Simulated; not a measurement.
# Neighbours in NaMgF₃, shell by shell

NaMgF₃ (space group Pm3̄m, No. 221), a = 3.955 Å. This is the relaxed structure, by PBE.

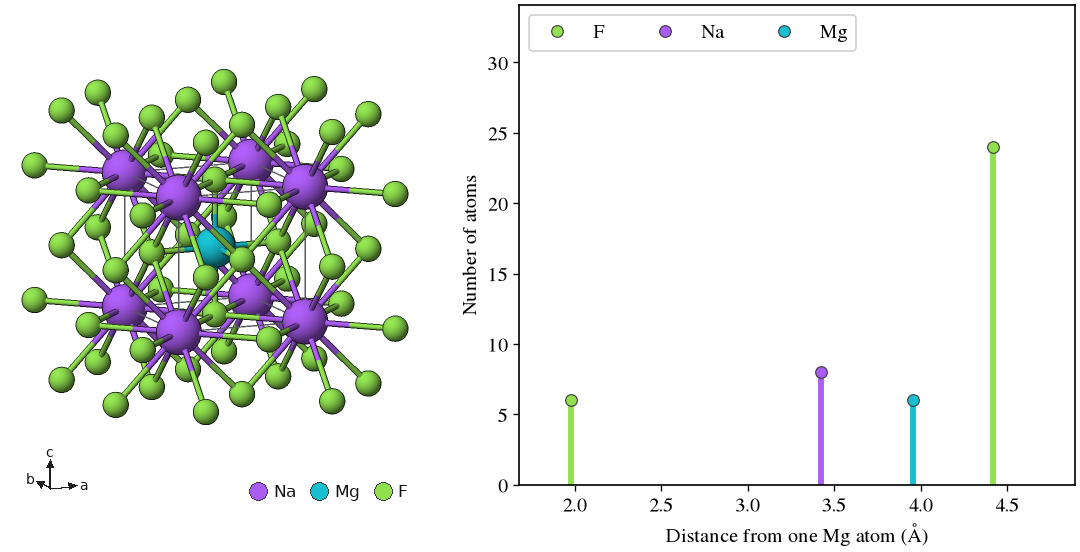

Counting outward from one Mg, the atoms come in shells: 6 F at 1.98 Å, 8 Na at 3.42 Å, 6 Mg at 3.95 Å and 24 F at 4.42 Å. A pair distribution function has its peaks at these distances, each broadened by the atoms' motion. The nearest other Mg atoms lie 3.95 Å away, 2.00 times as far as the first shell.

| distance (Å) | element | atoms |
| --- | --- | --- |
| 1.977 | F | 6 |
| 3.425 | Na | 8 |
| 3.955 | Mg | 6 |
| 4.421 | F | 24 |

The structure is taken as given: this run doesn't tell whether it is the form that the compound takes at room conditions.

Run time: 3.1 s on 4 threads of Intel Xeon Platinum 8259CL at 2.50GHz (Skylake/Cascade Lake), shared host (cell relaxation, PBE, NaMgF3, 5 atoms, k-mesh 6×6×6, cutoff 420 eV).
